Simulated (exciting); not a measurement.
# The F K absorption edge of MgF₂, electron and core hole interacting

MgF₂ in the cubic space group Pa3̄, with a = 4.761 Å. The absorbing F atom has three Mg at 1.95 Å as nearest neighbours. The F K edge comes from the Bethe–Salpeter equation on LDA bands in exciting, an all-electron program, with 37 empty bands on 3 × 3 × 3 k-points and a Lorentzian half width of 0.45 eV. The curves differ in how much of the interaction between the excited electron and the core hole they keep.

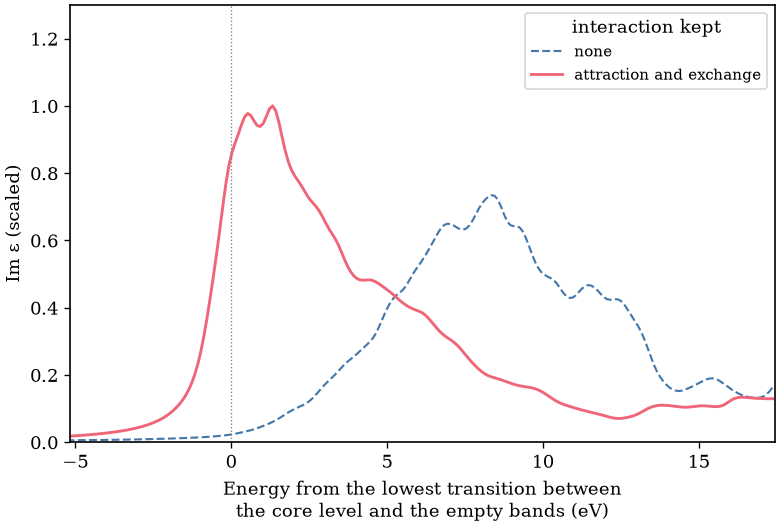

In the range drawn the curve without any interaction is highest at 8.4 eV, the one with the full interaction at 0.5 and 1.3 eV. Of the absorption drawn, the part below 3 eV rises from 5 to 51 %: the attraction between the electron and the hole moves weight down. The first bright line lies 0.7 eV below the plot's zero: there the electron is bound to the core hole, though the broadening merges the line with its neighbours. On 27 k-points such energies aren't converged. Leaving out the exchange part of the interaction changes the curve by at most 5 % of its height. With 27 k-points the small features at higher energy aren't all real. MgF₂ normally takes another structure (P4₂/mnm).

Values given without a source come from calculations.

Wall times in the study that this comes from, which may hold more runs than are used here (exciting, LDA, LAPW, MgF2, 12 atoms, k-mesh 3×3×3), on shared hosts:

| run | empty bands | hardware | runs | wall time |
| --- | --- | --- | --- | --- |
| SCF | – | 2 MPI ranks of Arm Neoverse V2 | 2 | 96 s to 1.8 min each |
| core-level BSE | 37 | 2 MPI ranks of Arm Neoverse V2 | 1 | 24 min |
| independent-particle core spectrum, from stored matrix elements | 37 | 2 threads of Arm Neoverse V2 | 1 | 1.5 s |
| core-level BSE without exchange, from stored matrix elements | 37 | 2 threads of Arm Neoverse V2 | 1 | 7.5 s |

Each time is that of one step. Some steps read the files of earlier runs, which need not all be listed here.
